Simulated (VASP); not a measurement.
## TiGe: electronic free energy of the static lattice less the lowest against volume, fitted and tested on a withheld row

System: TiGe, 1 Ge and 1 Ti in the cell, space group Fm-3m. It takes the structure of COD entry 1539492, ZrC (space group 225 there), with all of its atoms replaced by other elements, volume scaled by an estimate. From the study “A VASP study of TiGe (RPBE + D4): structure first, properties next”.

Method: RPBE with D4; plane waves and PAW (Ge_d, Ti_sv); invented cell (VASP 6.6.1). Settings shared by all rows: PAW datasets (Ge_d, Ti_sv), PAW release PBE 64, 8×8×8 k-mesh, ENCUT 410 eV, ISMEAR 0, SIGMA 0.05 eV. Spin-orbit coupling is left out; it would split some degenerate bands. The k-sampling is coarse for a metal, so the Fermi level, pressures and the shape of the cell carry errors. All values are for a static lattice at zero temperature.

Each row is one run; the cell is scaled evenly and the fractional positions agree within 0.0002.

Results; the value marked ? is withheld:

| volume (Å³/atom) | electronic free energy of the static lattice less the lowest (meV/atom) |
| --- | --- |
| 16.03 | 28.26 |
| 16.371 | ? |
| 16.712 | 3.83 |
| 17.053 | 0.00 |
| 17.394 | 1.12 |
| 17.735 | 6.77 |
| 18.076 | 16.47 |

**Question.** What electronic free energy of the static lattice less the lowest should the row at volume = 16.371 Å³/atom hold? Fit a suitable law to the other rows.

**Law.** Energy against volume follows the Birch–Murnaghan form, which is a polynomial in the Eulerian strain: third order, a cubic in t = (V/17.053)^(−2/3) − 1. In symbols, E = c0 + c1 t + c2 t² + c3 t³, with electronic free energy of the static lattice less the lowest in meV/atom.

**Fit.** Least squares on 6 rows gives c0 = 0.0068186, c1 = 95.167, c2 = 13766.2 and c3 = -2114.32.

| volume (Å³/atom) | t | computed | fit | computed − fit |
| --- | --- | --- | --- | --- |
| 16.03 | 0.042105 | 28.26 | 28.261 | -0.001 |
| 16.712 | 0.013557 | 3.83 | 3.822 | 0.008 |
| 17.053 | 0 | 0.00 | 0.007 | -0.007 |
| 17.394 | -0.013113 | 1.12 | 1.131 | -0.011 |
| 17.735 | -0.025804 | 6.77 | 6.754 | 0.016 |
| 18.076 | -0.038095 | 16.47 | 16.476 | -0.006 |

The slope vanishes at t = -0.003454, so the minimum lies at V = 17.053 × (1 + t)^(−3/2) = 17.14 Å³/atom. There B = V d²E/dV² = (4/9)(1 + t)² (d²E/dt²) / V = 114 GPa.

**Prediction.** At volume = 16.371 Å³/atom, t = 0.027583, so the law predicts 13.061 meV/atom. The computed value is 13.15 meV/atom, 0.089 above the prediction. The row lies between fitted rows, so this is an interpolation. The miss is 9.4 times the rms residual of the fit, 0.009.

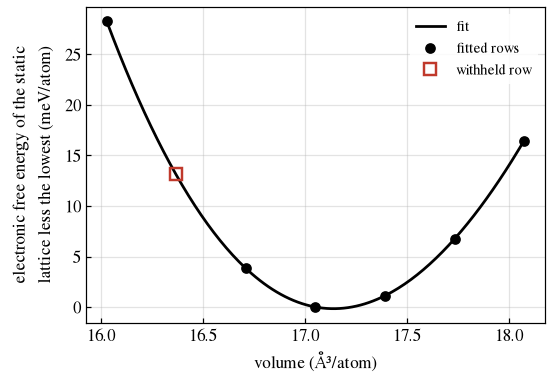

The rows, the fitted law and the withheld row.

Measured cost of this study's runs, whether or not they are used above (VASP, SCF, RPBE+D4, TiGe, 2 atoms, k-mesh 8×8×8, cutoff 410 eV): 7 runs, 17 to 28 s each, on 1 MPI rank of AMD EPYC 7R43 (Zen 3), shared host.

[Hosts, paths, dates, database ids (printed as entryN), source tags and the programs' standing remarks are cut or masked in the printed files.]

[A measured line is paired with the nearest computed mode of its activity, which favours agreement.]

[In band tables of VASP the shares of atoms and orbitals are scaled to a sum of 1 inside the atoms' spheres.]
